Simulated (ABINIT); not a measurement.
# Electron bands of LiBr

LiBr, hexagonal, space group P6₃mc (No. 186), a = 4.140 Å and c = 6.693 Å. The bands below were calculated in ABINIT with the LDA functional (a plane-wave cutoff of 898 eV). Dots are the computed points. Zero is the top of the valence band.

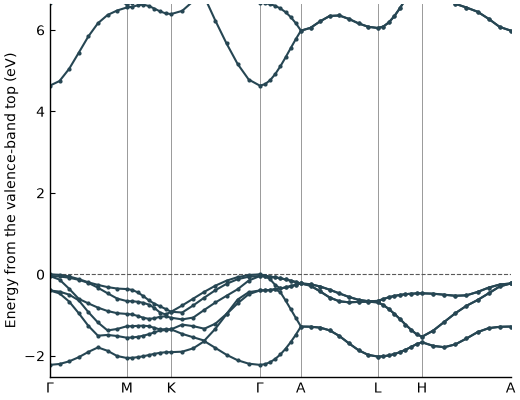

Both band edges lie at Γ on this path. The gap is 4.63 eV and direct on this path, to within 0.01 eV. The top valence bands (6 of them) reach down to −2.2 eV. LDA as a rule gives too small a gap, so the measured one is probably larger. The run leaves out spin–orbit coupling, which splits some of these bands by up to a few tenths of an eV. LiBr normally takes another structure (Fm3̄m).

```
point  highest filled (eV)  lowest empty (eV)  difference (eV)
    Γ                 0.00               4.63             4.63
    M                −0.36               6.55             6.91
    K                −0.92               6.39             7.31
    A                −0.22               5.98             6.21
    L                −0.65               6.05             6.70
    H                −0.47               7.24             7.71
```

Some of these levels lie outside the frame of the plot.

Wall times in the study that this comes from, which may hold more runs than are used here (ABINIT, LDA, LiBr, 4 atoms, cutoff 33 Ha), all on 4 MPI ranks of Arm Neoverse V1, shared host:

| run | k-mesh | wall time |
| --- | --- | --- |
| SCF | 6×6×4 | 24 s |
| bands | – | 35 s |

Each time is that of one step. Some steps read the files of earlier runs, which need not all be listed here.
